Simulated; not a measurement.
# Zone-centre vibrations of CsCaH₃

CsCaH₃ (space group Pm3̄m, No. 221); a = 4.467 Å. Zone-centre modes computed with LDA by linear response (a plane-wave cutoff of 844 eV and 6 × 6 × 6 k-points), at the computed lattice constants. Each line is drawn with a width of 10 cm⁻¹, chosen for the plot; the lines are those of transverse modes, and the longitudinal ones of polar modes lie higher.

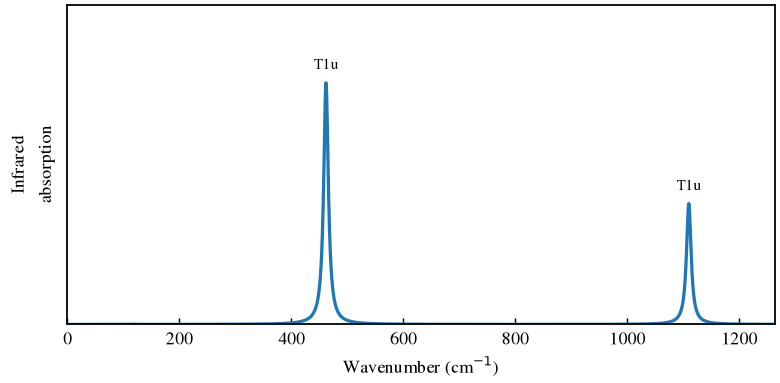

Of the 15 modes at the zone centre three are acoustic. The other 12 lie at four frequencies. In the infrared spectrum the T1u mode at 462.3 cm⁻¹ stands out. No mode appears in both spectra, as must be in a crystal with inversion symmetry. The mode at 434 cm⁻¹ has next to no strength in either spectrum. The vibrations raise the dielectric constant from 3.84 (electrons alone) to 9.80.

```
frequency (cm⁻¹)  modes  symmetry  infrared (strongest = 100)
           117.4      3       T1u                         0.1
           434.0      3       T2u                           0
           462.3      3       T1u                         100
          1110.2      3       T1u                          50
```

Whether CsCaH₃ takes this structure at room conditions isn't tested here.

Cost of the run (DFPT phonons and Raman tensors, LDA, CsCaH3, 5 atoms, k-mesh 6×6×6, cutoff 843.6 eV): 1.7 min of wall time on 4 threads of Arm Neoverse V2, shared host.
